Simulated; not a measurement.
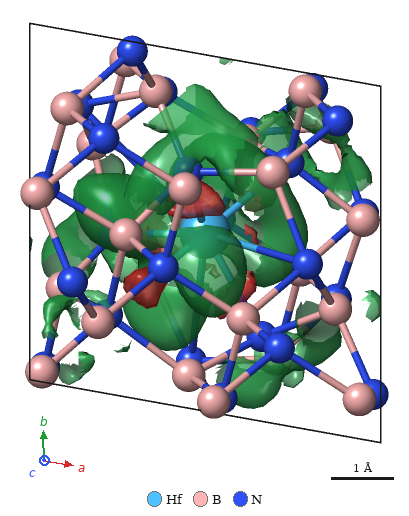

Figure. Hf on a boron site in BN (48-site supercell, charge +1 at the neutral defect's positions). Change of density from the neutral defect, for each electron removed, positive where density is lost: green surfaces at +0.01 and red ones at −0.01 1/Å³, in the supercell (defect at the centre) seen along the c axis (the regions close to the nuclei are left out). Cores are masked to 1.0 Å (Hf), 0.7 Å (B) and 0.6 Å (N).

Host space group P6_3mc; k mesh 2×2×2, Gaussian smearing of 0.05 eV; spin-polarised; the charge is compensated by a uniform background, with no correction for the cell's size. The host cell comes from a database of computed structures, not from a measurement. Periodic copies of the defect are only 6.1 Å apart, so its states may overlap. The defect started at one place with small seeded moments; other sites and spin states weren't tried.

Method: DFT PBE, scalar-relativistic, plane waves, PAW.

Core electrons are frozen (PAW), so the fields are smoothed inside the atomic spheres.

> Where does the charge come from or go?

The map is the change of the whole density, so it holds the host's screening as well as the carrier: about 30 % of it stands above the even share that like atoms far from the site hold, and about 35 % lies on the five atoms within 2.1 Å of the site, out of 48. The largest shares are on the Hf atom at the site (20 %).
- Shares are sums over atomic cells sized by the Bader volumes.
- Neither charge state keeps a moment in this calculation; in the one with an odd electron count both spins share partly filled bands, which isn't shown to be the ground state.
- The neutral cell has no gap at its Fermi level: its highest electrons sit in a partly filled band, so moments needn't be whole; PBE's narrow gaps, its spreading of carriers and the small cell can add to this.

Run times: 3 min (charged defect), 5 s (perfect supercell) and 2.9 min (neutral defect), on 4 threads of Arm Neoverse V1 (shared host).
